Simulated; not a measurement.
# TePb (Fm-3m): zone-centre modes under pressure

Aim: how do the optical modes of TePb (Fm-3m) move with volume?

Calculated with an electronic-structure code; DFT LDA, scalar-relativistic, plane waves, PAW; PAW set soft_1.

## Step 1: The structure

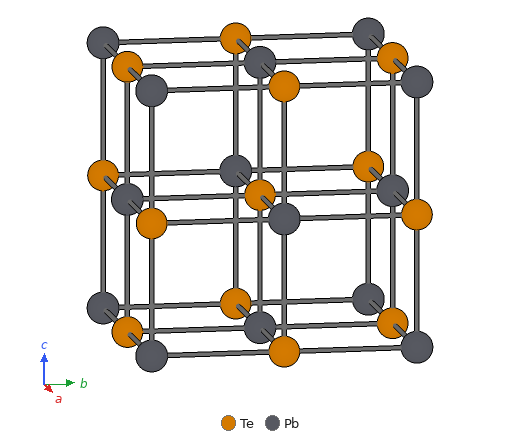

The starting structure, seen slightly off an axis (tellurium orange, lead dark grey). This picture shows the conventional cell, with its axes. Some periodic images of atoms are drawn too.

As a file:

```cif
data_structure
_symmetry_space_group_name_H-M 'P 1'
_symmetry_Int_Tables_number 1
_cell_length_a 4.5693
_cell_length_b 4.5693
_cell_length_c 4.5693
_cell_angle_alpha 60.000
_cell_angle_beta 60.000
_cell_angle_gamma 60.000
_cell_volume 67.46
loop_
_atom_site_label
_atom_site_type_symbol
_atom_site_fract_x
_atom_site_fract_y
_atom_site_fract_z
_atom_site_occupancy
Te1 Te 0.50000 0.50000 0.50000 1
Pb2 Pb 0.00000 0.00000 0.00000 1
```

## Step 2: Relaxation

The cell and atoms are relaxed, since residual forces and stress would shift the frequencies.

Contents of input.yaml:

```yaml
crystal:
  lattice:
    - [0.0, 3.231, 3.231]
    - [3.231, 0.0, 3.231]
    - [3.231, 3.231, 0.0]
  atoms:
    - { symbol: Te, position: [0.5, 0.5, 0.5] }
    - { symbol: Pb, position: [0.0, 0.0, 0.0] }
kpoints:
  mp_grid: { grid: [8, 8, 8] }
hamiltonian:
  xc: lda
  pseudopotentials: { kind: paw, paw: { folder: soft_1 }, xc_functional: pbe }
scf:
  occupations: { method: gaussian, width: 0.02 }
output:
  forces: true
  stress: true
  eigenvalues: true
  write_density: true
  write_potential: true
  elf: true
  volumetric_format: npy
relax:
  adjacent_minimum: "off"
  f_tol: 0.005
  max_steps: 80
  cell: { stress_tol: 0.05 }
```

Command:

```console
$ dft run input.yaml --threads 4 --pin off --max-ram 10240MiB --backend cpu --events-out ev --progress --plain --runs-dir out
```

Numbers of over 12 decimals in the logs are rounded to 6 here.

What it wrote:

```text
Engine: dft, aarch64-unknown-linux-gnu
Pseudopotentials: kind: paw
Pseudopotential: Te, paw, valence charge 16, recommended cutoff 420 eV (normal), soft_1/Te.paw
Pseudopotential: Pb, paw, valence charge 14, recommended cutoff 420 eV (normal), soft_1/Pb.paw
Functional definition: SPW92
  exchange = slater_x
  correlation = pw_c
Crystal: 2 atoms, lattice volume = 67.459 Å³
Basis set: ecut = 420 eV, 1363 PW (Γ)
Bands: 19, of which v1, the nominal top of the filled ones, is band 15 counted from 1 (14 counted from 0)
Symmetry: 48 space group operations
Space group: Fm-3m (ITA 225), of the structure as read, at distance tolerance 4.1e-5 Å
k-points: 29 of 512
Non-local potential: Te, projectors of the file, l = 0: 2, l = 1: 2, l = 2: 2, l = 3: 1
Non-local potential: Pb, projectors of the file, l = 0: 2, l = 1: 2, l = 2: 2, l = 3: 1
PAW form: soft (Blöchl's): semilocal exchange-correlation on the pseudo side does not see the compensation charge
PAW frozen core: Te, regenerated for the run's functional, and the local potential with it (the file was generated under x = pbe(κ = 0.804, μ = 0.219515), c = pbe(β = 0.066725))
PAW frozen core: Pb, regenerated for the run's functional, and the local potential with it (the file was generated under x = pbe(κ = 0.804, μ = 0.219515), c = pbe(β = 0.066725))
PAW one-centre angular grid: Te, 590 points (default); XC on 64 Gauss nodes
PAW one-centre angular grid: Pb, 590 points (default); XC on 64 Gauss nodes
Initial density: superposition of atomic densities (chi_scale 0.1, normalization cell, long waves kept (reshape's long-wave potential 0.00 eV rms))
Initial wavefunctions: pseudopotential atomic-orbital guess
Functional: x = slater, c = lda
SCF iter   1: F=—  HF=-18432.541408 eV  |F-HF|=—  |Δ(HF+E_count)|=         —  Δρ=2.57e-2  dr2=1.25e0  ethr=3.10e-3  ⟨swp⟩=7.8  Hψ=3215  notcnv=0
preconditioner: auto → none  [insulator: Δε(μ)=0.960 eV  Ē_g=14.171 eV  σ=0.020 eV  W_gap=1.00  n_scr=14 (ndim 8)  ℏωp=20.2 eV  f_vac=0.000  D(μ)=0.00/eV (n_scr^D=0)  ε∞_Penn≈3.0]
SCF iter   2: F=—  HF=-18432.162861 eV  |F-HF|=—  |Δ(HF+E_count)|=   3.79e-1  Δρ=9.22e-3  dr2=1.13e-1  ethr=3.10e-3  ⟨swp⟩=4.0  Hψ=1306  notcnv=0
SCF iter   3: F=—  HF=-18432.119224 eV  |F-HF|=—  |Δ(HF+E_count)|=   4.36e-2  Δρ=2.95e-3  dr2=5.10e-3  ethr=3.78e-4  ⟨swp⟩=3.2  Hψ=1362  notcnv=0
SCF iter   4: F=—  HF=-18432.117809 eV  |F-HF|=—  |Δ(HF+E_count)|=   1.41e-3  Δρ=6.10e-4  dr2=2.28e-4  ethr=1.70e-5  ⟨swp⟩=2.9  Hψ=1070  notcnv=0
SCF iter   5: F=—  HF=-18432.117765 eV  |F-HF|=—  |Δ(HF+E_count)|=   4.40e-5  Δρ=6.39e-5  dr2=2.34e-6  ethr=7.60e-7  ⟨swp⟩=2.1  Hψ=715  notcnv=0
SCF iter   6: F=—  HF=-18432.117764 eV  |F-HF|=—  |Δ(HF+E_count)|=   1.18e-6  Δρ=1.51e-5  dr2=5.73e-8  ethr=3.33e-10  ⟨swp⟩=12.7  Hψ=5288  notcnv=0
SCF iter   7: F=-18432.117764 eV  HF=-18432.117764 eV  |F-HF|=4.27e-9  |Δ(HF+E_count)|=   4.18e-8  Δρ=3.01e-6  dr2=6.62e-9  ethr=1.91e-10  ⟨swp⟩=6.4  Hψ=3223  notcnv=0
SCF 1 converged in 7 iterations: F = -18432.117764 eV  dr2 = 6.62e-9
  greatest PAW one-centre occupation: 0.999 electrons in one spin orbital (limit 2), on the Te atom at site 0 (counted from 0), in its partial waves of l = 2
relax step   1: F+E_penalty+E_count = -18432.11776387 eV  Δ(F+E_penalty+E_count) = +0.000e0 eV  max|allowed force component| = 1.749e-29 eV/Å  Δτ_max = 0.0000 Å  P = -1.700 GPa  Ω = 67.459 Å³  (7 SCF iters, dr2 threshold 1.00e-7 eV, accepted)
Crystal: 2 atoms, lattice volume = 64.089 Å³
Basis set: ecut = 420 eV, 1243 PW (Γ)
Initial density: handed on by an earlier stage of this run
Initial wavefunctions: those handed on with the density
iter 1 solved again at ethr=2.34e-6 eV; its pass at ethr=3.10e-3 eV (dr2=7.02e-4 eV) is discarded
SCF iter   1: F=—  HF=-18432.130581 eV  |F-HF|=—  |Δ(HF+E_count)|=         —  Δρ=9.24e-4  dr2=6.57e-4  ethr=2.34e-6  ⟨swp⟩=3.0  Hψ=4363  notcnv=0
preconditioner: auto → none  [insulator: Δε(μ)=0.549 eV  Ē_g=14.804 eV  σ=0.020 eV  W_gap=1.00  n_scr=14 (ndim 8)  ℏωp=20.7 eV  f_vac=0.005  D(μ)=0.00/eV (n_scr^D=0)  ε∞_Penn≈3.0]
SCF iter   2: F=—  HF=-18432.130482 eV  |F-HF|=—  |Δ(HF+E_count)|=   9.93e-5  Δρ=4.12e-4  dr2=1.30e-4  ethr=2.19e-6  ⟨swp⟩=1.0  Hψ=551  notcnv=0
SCF iter   3: F=—  HF=-18432.130473 eV  |F-HF|=—  |Δ(HF+E_count)|=   8.26e-6  Δρ=4.34e-5  dr2=6.91e-7  ethr=4.35e-7  ⟨swp⟩=2.0  Hψ=625  notcnv=0
iter 4 did not close the SCF: its close was put off for the readings that it lacked (scf_convergence_deferred on its scf_iter line)
SCF iter   4: F=-18432.130473 eV  HF=-18432.130473 eV  |F-HF|=7.75e-9  |Δ(HF+E_count)|=   8.54e-8  Δρ=1.60e-5  dr2=7.11e-8  ethr=2.30e-9  ⟨swp⟩=2.8  Hψ=1079  notcnv=0
iter 5 did not close the SCF: its close was put off for the readings that it lacked (scf_convergence_deferred on its scf_iter line)
SCF iter   5: F=-18432.130473 eV  HF=-18432.130473 eV  |F-HF|=1.56e-9  |Δ(HF+E_count)|=   4.04e-9  Δρ=1.67e-6  dr2=1.57e-9  ethr=2.37e-10  ⟨swp⟩=2.0  Hψ=771  notcnv=0
SCF iter   6: F=-18432.130473 eV  HF=-18432.130473 eV  |F-HF|=1.46e-11  |Δ(HF+E_count)|=  6.62e-10  Δρ=2.57e-7  dr2=3.89e-11  ethr=5.24e-12  ⟨swp⟩=6.5  Hψ=3420  notcnv=0
SCF 2 converged in 6 iterations: F = -18432.130473 eV  dr2 = 3.89e-11
relax step   2: F+E_penalty+E_count = -18432.13047340 eV  Δ(F+E_penalty+E_count) = -1.271e-2 eV  max|allowed force component| = 4.838e-29 eV/Å  Δτ_max = 0.0000 Å  P = +0.674 GPa  Ω = 64.089 Å³  energy of the carried Pulay correction = +7.215e-4 eV  (6 SCF iters, dr2 threshold 2.00e-7 eV, accepted)
Crystal: 2 atoms, lattice volume = 65.012 Å³
iter 1 solved again at ethr=3.66e-7 eV; its pass at ethr=3.10e-3 eV (dr2=1.10e-4 eV) is discarded
SCF iter   1: F=—  HF=-18432.132060 eV  |F-HF|=—  |Δ(HF+E_count)|=         —  Δρ=2.63e-4  dr2=5.44e-5  ethr=3.66e-7  ⟨swp⟩=2.8  Hψ=3954  notcnv=0
preconditioner: auto → none  [insulator: Δε(μ)=0.578 eV  Ē_g=14.754 eV  σ=0.020 eV  W_gap=1.00  n_scr=14 (ndim 8)  ℏωp=20.6 eV  f_vac=0.009  D(μ)=0.00/eV (n_scr^D=0)  ε∞_Penn≈2.9]
SCF iter   2: F=—  HF=-18432.132053 eV  |F-HF|=—  |Δ(HF+E_count)|=   6.96e-6  Δρ=1.21e-4  dr2=1.13e-5  ethr=1.81e-7  ⟨swp⟩=1.0  Hψ=551  notcnv=0
iter 3 did not close the SCF: its close was put off for the readings that it lacked (scf_convergence_deferred on its scf_iter line)
SCF iter   3: F=-18432.132053 eV  HF=-18432.132053 eV  |F-HF|=7.79e-9  |Δ(HF+E_count)|=   4.36e-7  Δρ=1.30e-5  dr2=4.08e-8  ethr=3.77e-8  ⟨swp⟩=2.0  Hψ=656  notcnv=0
iter 4 did not close the SCF: its close was put off for the readings that it lacked (scf_convergence_deferred on its scf_iter line)
SCF iter   4: F=-18432.132053 eV  HF=-18432.132053 eV  |F-HF|=4.78e-9  |Δ(HF+E_count)|=   5.85e-8  Δρ=4.77e-6  dr2=8.43e-9  ethr=1.36e-10  ⟨swp⟩=2.2  Hψ=877  notcnv=0
iter 5 did not close the SCF: its close was put off for the readings that it lacked (scf_convergence_deferred on its scf_iter line)
SCF iter   5: F=-18432.132053 eV  HF=-18432.132053 eV  |F-HF|=8.66e-10  |Δ(HF+E_count)|=   1.60e-9  Δρ=1.42e-6  dr2=9.06e-10  ethr=2.81e-11  ⟨swp⟩=2.0  Hψ=827  notcnv=0
SCF iter   6: F=-18432.132053 eV  HF=-18432.132053 eV  |F-HF|=1.46e-11  |Δ(HF+E_count)|=  4.55e-10  Δρ=2.37e-7  dr2=2.70e-11  ethr=3.02e-12  ⟨swp⟩=6.0  Hψ=3090  notcnv=0
SCF 3 converged in 6 iterations: F = -18432.132053 eV  dr2 = 2.70e-11
relax step   3: F+E_penalty+E_count = -18432.13205305 eV  Δ(F+E_penalty+E_count) = -1.580e-3 eV  max|allowed force component| = 1.124e-29 eV/Å  Δτ_max = 0.0000 Å  P = -0.045 GPa  Ω = 65.012 Å³  energy of the carried Pulay correction = +5.179e-4 eV  (6 SCF iters, dr2 threshold 2.00e-7 eV, accepted)
Initial wavefunctions: pseudopotential atomic-orbital guess (no wavefunctions were taken with the density)
iter 1 solved again at ethr=2.25e-7 eV; its pass at ethr=3.10e-3 eV (dr2=6.75e-5 eV) is discarded
SCF iter   1: F=—  HF=-18432.131543 eV  |F-HF|=—  |Δ(HF+E_count)|=         —  Δρ=5.30e-5  dr2=3.26e-7  ethr=2.25e-7  ⟨swp⟩=3.3  Hψ=4874  notcnv=0
preconditioner: auto → none  [insulator: Δε(μ)=0.578 eV  Ē_g=14.755 eV  σ=0.020 eV  W_gap=1.00  n_scr=14 (ndim 8)  ℏωp=20.6 eV  f_vac=0.009  D(μ)=0.00/eV (n_scr^D=0)  ε∞_Penn≈2.9]
SCF iter   2: F=—  HF=-18432.131545 eV  |F-HF|=—  |Δ(HF+E_count)|=   1.60e-6  Δρ=2.43e-5  dr2=5.73e-8  ethr=1.09e-9  ⟨swp⟩=2.3  Hψ=982  notcnv=0
SCF iter   3: F=—  HF=-18432.131545 eV  |F-HF|=—  |Δ(HF+E_count)|=   1.71e-8  Δρ=4.64e-6  dr2=2.08e-9  ethr=1.91e-10  ⟨swp⟩=2.0  Hψ=986  notcnv=0
SCF iter   4: F=—  HF=-18432.131545 eV  |F-HF|=—  |Δ(HF+E_count)|=   1.06e-9  Δρ=5.00e-7  dr2=5.56e-11  ethr=6.92e-12  ⟨swp⟩=2.0  Hψ=775  notcnv=0
iter 5 did not close the SCF: its close was put off for the readings that it lacked (scf_convergence_deferred on its scf_iter line)
SCF iter   5: F=-18432.131545 eV  HF=-18432.131545 eV  |F-HF|=3.64e-12  |Δ(HF+E_count)|=  1.46e-11  Δρ=8.02e-8  dr2=1.49e-12  ethr=1.00e-12  ⟨swp⟩=1.0  Hψ=551  notcnv=0
SCF iter   6: F=-18432.131545 eV  HF=-18432.131545 eV  |F-HF|=3.64e-12  |Δ(HF+E_count)|=  3.64e-12  Δρ=6.70e-9  dr2=1.10e-14  ethr=1.00e-12  ⟨swp⟩=5.1  Hψ=2543  notcnv=0
SCF 4 converged in 6 iterations: F = -18432.131545 eV  dr2 = 1.10e-14
relax step   4: F+E_penalty+E_count = -18432.13154490 eV  Δ(F+E_penalty+E_count) = +5.082e-4 eV  max|allowed force component| = 1.537e-29 eV/Å  Δτ_max = 0.0000 Å  P = -0.048 GPa  Ω = 65.012 Å³  stress off target by 4.79e-2 GPa  SCF on the basis re-selected at this cell (its energy is not comparable with the rows above)  (6 SCF iters)
basis re-selected at this cell: Δ(F+E_penalty+E_count) = +5.082e-4 eV, ΔP = -0.003 GPa vs the last step (what re-selecting the basis moved, of the pressure what is left beyond the Pulay correction that the steps carried, after the strain that the cell walked since its last selection, with what the two solves' SCF thresholds leave and, on support functions, any second-order correction that the steps lacked; it is no m [...]
SCF converged after 6 iterations
Free energy (F): -18432.131545 eV
Harris-Foulkes:  -18432.131545 eV  (|F-HF|=3.64e-12)
Internal energy: -18432.131545 eV  (E = F + TS)
E sigma→0 (E₀):  -18432.131545 eV
Fermi energy:    9.320522 eV
--- Per-component energies (eV) ---
  E_band       = -308.072273
  E_kinetic    = 467.049150
  E_local      = -2671.319339  (includes V_loc(G=0)·N_el)
  E_nonlocal   = 381.256050
  E_hartree    = 1213.259537
  E_xc         = -327.274364
  E_vxc        = -242.489057  (∫ρ·V_xc dr)
  E_paw        = -14607.421443  (= ΣΔE_a)
  E_vpaw       = -669.088214  (= ΣTr[D̂ρ^β])
  E_aug_tail   = 0.000065  (compensation charges beyond the density's cutoff)
  E_ewald      = -2888.282218
  E_core_change = 0.601018  (= ΣΔE_core)
  E_smearing   = -0.000000  (= −TS)
  E_closure    = 0.000000  (closes the sum)
  Σ components = -18432.131545   (vs F -18432.131545, Δ=0.00e0)
--- Forces (eV/Å), atoms counted from 1 ---
  atom   1  Te     0.00000000    -0.00000000     0.00000000
  atom   2  Pb    -0.00000000     0.00000000    -0.00000000
  max |Σ_I F_I| component: 3.03e-29 eV/Å
--- Stress (GPa, compression-positive) ---
       -0.047874      -0.000000      -0.000000
       -0.000000      -0.047874      -0.000000
       -0.000000      -0.000000      -0.047874
  P = ⅓ Tr σ = -0.0479 GPa (-0.479 kbar)
--- Band table (eV; the first three rows and the last of 29) ---
  k-point 0: bands = [... 11 lower, 3.3865, 7.5677, 7.5677, 7.5677, 13.0793, 13.0793, 13.0793, 14.8097]
  k-point 1: bands = [... 11 lower, 2.9101, 7.6108, 7.6108, 7.8388, 12.2773, 12.4677, 12.4677, 14.5938]
  k-point 2: bands = [... 11 lower, 1.8584, 7.7450, 7.7450, 8.3220, 11.0661, 11.4064, 11.4064, 14.9046]
  k-point 28: bands = [... 11 lower, 0.8205, 4.9952, 4.9952, 8.6435, 10.5989, 14.2364, 14.2364, 15.9309]
--- Relaxed structure (3 steps of the walk, 3 accepted, 1 SCFs on fresh bases) ---
  F+E_penalty+E_count = -18432.13154490 eV   max|allowed force component| = 1.537e-29 eV/Å   (the final SCF, on the basis selected at the relaxed cell)
  cell:  # Å, volume = 65.0115 Å³
    - [0, 3.191441, 3.191441]
    - [3.191441, 0.0, 3.191441]
    - [3.191441, 3.191441, 0]
  atoms:
    - { symbol: Te, position: [0.5, 0.5, 0.5] }
    - { symbol: Pb, position: [0, 0, 0] }
```

Wall time 3.1 s (4 threads of Arm Neoverse V1, shared host); peak memory 0.35 GiB; 11 s of CPU time.

Relaxation path:

| step | energy less that of the first step (eV) | largest force component (eV/Å) | pressure (GPa) | volume (Å³) |
| --- | --- | --- | --- | --- |
| 1 | 0.0000 | 0.0000 | -1.70 | 67.46 |
| 2 | -0.0127 | 0.0000 | 0.67 | 64.09 |
| 3 | -0.0143 | 0.0000 | -0.05 | 65.01 |
| 4* | -0.0138 | 0.0000 | -0.05 | 65.01 |

Relaxation steps marked * repeat the geometry before them on a plane-wave basis chosen anew for their cell, so energy and pressure can jump there.

The run keeps the 48 symmetry operations that it works with, so distortions that break them were not tested.

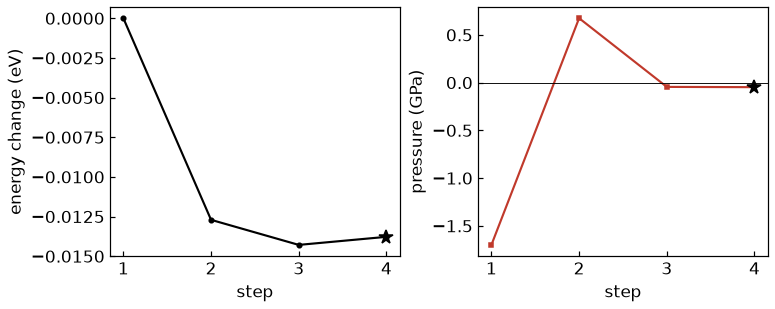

Energy and pressure along the relaxation. Stars mark steps on a basis chosen anew.

| conventional cell, symmetrised | before | after | change |
| --- | --- | --- | --- |
| a (Å) | 6.462 | 6.383 | -1.2 % |
| b (Å) | 6.462 | 6.383 | -1.2 % |
| c (Å) | 6.462 | 6.383 | -1.2 % |
| volume (Å³/atom) | 33.73 | 32.51 | -3.6 % |

Final coordinates:

```
Te Pb
1.0
     0.00000    3.19144    3.19144
     3.19144    0.00000    3.19144
     3.19144    3.19144    0.00000
Te Pb
1 1
Direct
  0.50000 0.50000 0.50000
  0.00000 0.00000 0.00000
```

This step gave:

| Quantity | Value |
| --- | --- |
| pressure | -0.04787 GPa |
| gap on the k-mesh | 0.5784 eV |
| volume per atom | 32.51 Å³ |

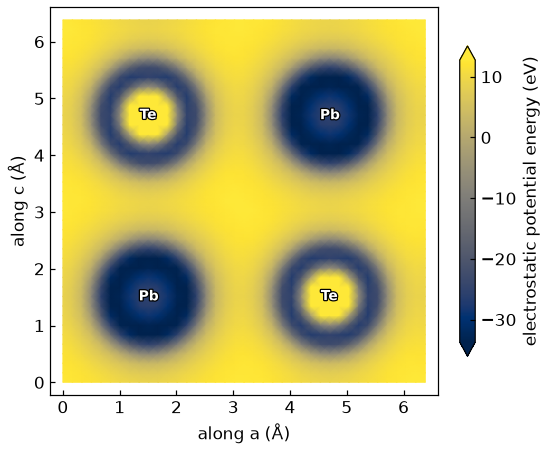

Electrostatic potential energy in the ac plane of the conventional cell at fractional y = 0.000, with atoms of Te and Pb within 0.2 Å of it. With pseudopotentials it is smooth inside the atoms' cores, unlike the true potential. The map starts off the cell's origin, so that atoms lie inside it.

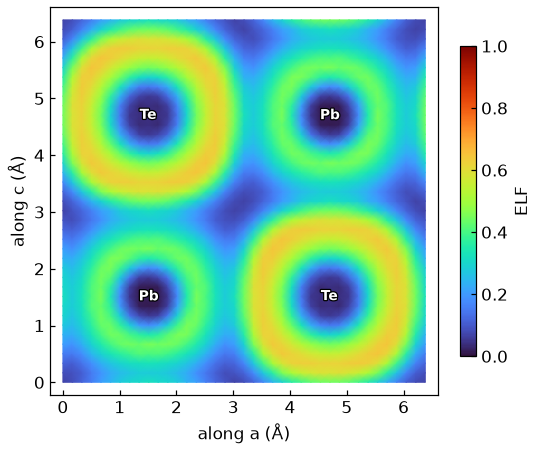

ELF in the ac plane of the conventional cell at fractional y = 0.000, with atoms of Te and Pb within 0.2 Å of it. It is the smooth field of the valence electrons, not physical close to the nuclei. The map starts off the cell's origin, so that atoms lie inside it.

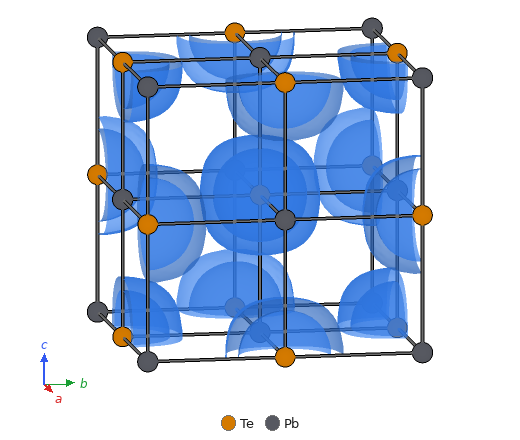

Surface of ELF = 0.58.

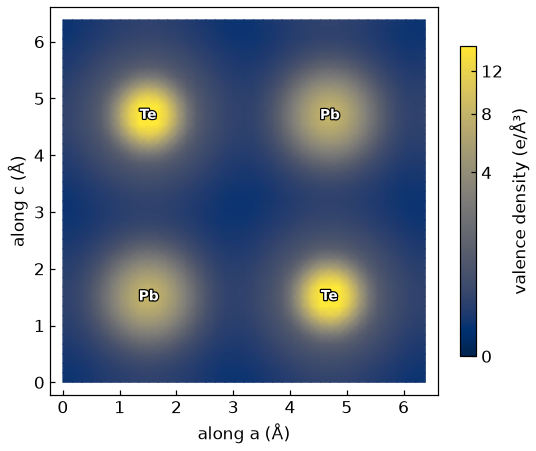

Valence density in the ac plane of the conventional cell at fractional y = 0.000, with atoms of Te and Pb within 0.2 Å of it. It is the smooth field of the valence electrons, not physical close to the nuclei. The map starts off the cell's origin, so that atoms lie inside it. The colour scale is stretched toward low values.

In this step the volume went from 33.73 to 32.51 Å³/atom.

## Step 3: Bringing the structure to rest

The relaxation is repeated from its end, on the mesh and smearing that suit the cell and gap now reached.

input.yaml, the sections that differ from step 2:

```yaml
crystal:
  lattice:
    - [0.0, 3.191440837, 3.191440837]
    - [3.191440837, 0.0, 3.191440837]
    - [3.191440837, 3.191440837, 0.0]
  atoms:
    - { symbol: Te, position: [0.5, 0.5, 0.5] }
    - { symbol: Pb, position: [0.0, 0.0, 0.0] }
kpoints:
  mp_grid: { grid: [10, 10, 10] }
output:
  forces: true
  stress: true
  eigenvalues: true
# hamiltonian, scf, relax: as in step 2
```

What it wrote:

```text
[...]
Crystal: 2 atoms, lattice volume = 65.012 Å³
Basis set: ecut = 420 eV, 1243 PW (Γ)
Bands: 19, of which v1, the nominal top of the filled ones, is band 15 counted from 1 (14 counted from 0)
Symmetry: 48 space group operations
[...]
k-points: 47 of 1000
[...]
k-point 46: bands = [... 11 lower, 0.9085, 4.7593, 5.2886, 8.2142, 11.1645, 13.6770, 14.8035, 15.4389]
--- Relaxed structure (2 steps of the walk, 2 accepted, 1 SCFs on fresh bases) ---
[...]
cell:  # Å, volume = 64.8989 Å³
    - [0, 3.189597, 3.189597]
    - [3.189597, 0, 3.189597]
    - [3.189597, 3.189597, 0]
  atoms:
    - { symbol: Te, position: [0.5, 0.5, 0.5] }
    - { symbol: Pb, position: [0, 0, 0] }
[key lines of the parts left out:]
SCF converged after 7 iterations
Free energy (F): -18432.131847 eV
Fermi energy:    9.348023 eV
P = ⅓ Tr σ = 0.0259 GPa (0.259 kbar)
```

The job ended after 3.3 s (4 threads; peak memory 0.38 GiB).

Little changed from the start: no atom moved by 0.005 Å and no cell edge by 0.1 %.

This step gave:

```yaml
pressure: 0.02589 GPa
gap_on_the_k_mesh: 0.5748 eV
volume_per_atom: 32.45 Å³
```

In this step the volume went from 32.51 to 32.45 Å³/atom.

## Step 4: Tight relaxation

A first tight relaxation and response on 12×12×12 k points, not shown, drew a warning on the mesh, so the tight relaxation is repeated on 20×20×20 points.

input.yaml, the sections that differ from step 3:

```yaml
crystal:
  lattice:
    - [0.0, 3.1901259365, 3.1901259365]
    - [3.1901259365, 0.0, 3.1901259365]
    - [3.1901259365, 3.1901259365, 0.0]
  atoms:
    - { symbol: Te, position: [0.5, 0.5, 0.5] }
    - { symbol: Pb, position: [0.0, 0.0, 0.0] }
kpoints:
  mp_grid: { grid: [20, 20, 20] }
scf:
  occupations: { method: fixed }
relax:
  adjacent_minimum: "off"
  f_tol: 0.001
  max_steps: 60
  cell: { stress_tol: 0.01 }
# hamiltonian, output: as in step 3
```

What it wrote:

```text
[...]
Crystal: 2 atoms, lattice volume = 64.931 Å³
Basis set: ecut = 420 eV, 1243 PW (Γ)
Bands: 19, of which v1, the nominal top of the filled ones, is band 15 counted from 1 (14 counted from 0)
Symmetry: 48 space group operations
[...]
k-points: 256 of 8000
[...]
k-point 255: bands = [... 11 lower, 0.8369, 5.0067, 5.0067, 8.6620, 10.6186, 14.2567, 14.2567, 15.9553]
--- Relaxed structure (1 steps of the walk, 1 accepted, 1 SCFs on fresh bases) ---
[...]
cell:  # Å, volume = 64.9312 Å³
    - [0.0, 3.1901259365, 3.1901259365]
    - [3.1901259365, 0.0, 3.1901259365]
    - [3.1901259365, 3.1901259365, 0.0]
  atoms:
    - { symbol: Te, position: [0.5, 0.5, 0.5] }
    - { symbol: Pb, position: [0.0, 0.0, 0.0] }
[key lines of the parts left out:]
SCF converged after 6 iterations
Free energy (F): -18432.131796 eV
Fermi energy:    9.052294 eV
P = ⅓ Tr σ = -0.0005 GPa (-0.005 kbar)
```

The job ended after 11 s (4 threads; peak memory 0.55 GiB; 42 s of CPU time).

Little changed from the start: no atom moved by 0.005 Å and no cell edge by 0.1 %.

Numbers from this step:

| Item | Value |
| --- | --- |
| pressure | -4.93e-4 GPa |
| gap on the k-mesh | 0.5759 eV |
| volume per atom | 32.47 Å³ |

The forces vanish by symmetry and the pressure is 0.000 GPa, within the tolerances set. The cell now holds 32.47 Å³/atom.

(Continued in part 2 of 3.)

[Logs are printed without paths, hosts, clocks, repeated set-up lines and the standing remarks that a program may print on its own settings, such as how far it seeks lower states.]

[Hosts, paths, dates, database ids (printed as entryN), source tags and the programs' standing remarks are cut or masked in the printed files.]
